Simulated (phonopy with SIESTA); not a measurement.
# Vibrational modes of MgB₂

MgB₂ (space group P6/mmm, No. 191), a = 3.074 Å and c = 3.524 Å. The arrows show how the atoms move in three of the vibrations at the zone centre; half a period later all arrows turn round. Modes computed with PBE in SIESTA and phonopy from the forces in 1 × 1 × 1 supercells with displaced atoms (15 × 15 × 12 k-points for the unit cell).

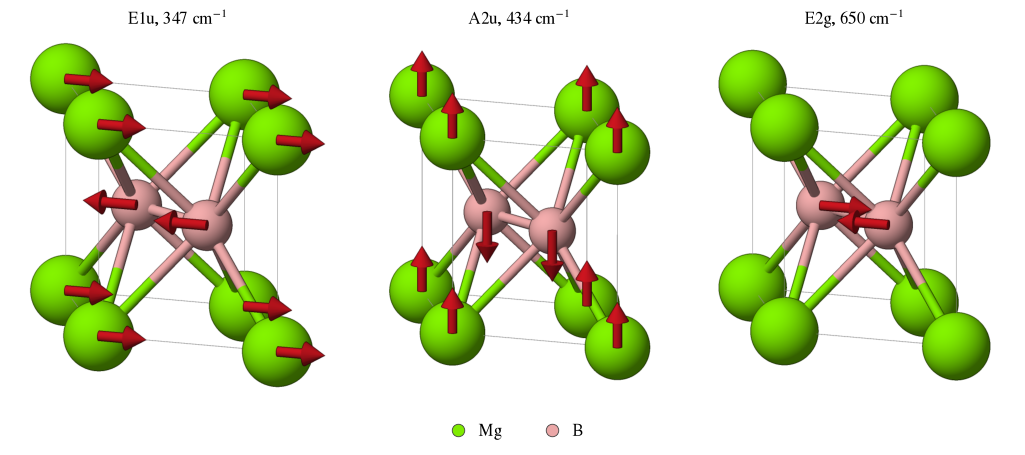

- The E1u mode at 347 cm⁻¹ is twofold, so the motion can also point elsewhere; in it B has 53 % of the kinetic energy.
- The A2u mode at 434 cm⁻¹: B has 53 % of the kinetic energy.
- The E2g mode at 650 cm⁻¹ is twofold, so the motion can also point elsewhere; in it the Mg atom stays at rest and the B atoms move.

Cost of the run (SIESTA, forces on displaced supercells, PBE, MgB2, 3 atoms, k-mesh 15×15×12, basis DZP, supercell 1×1×1): 97 s of wall time on 2 threads of Intel Xeon 6975P-C (Granite Rapids), shared host.
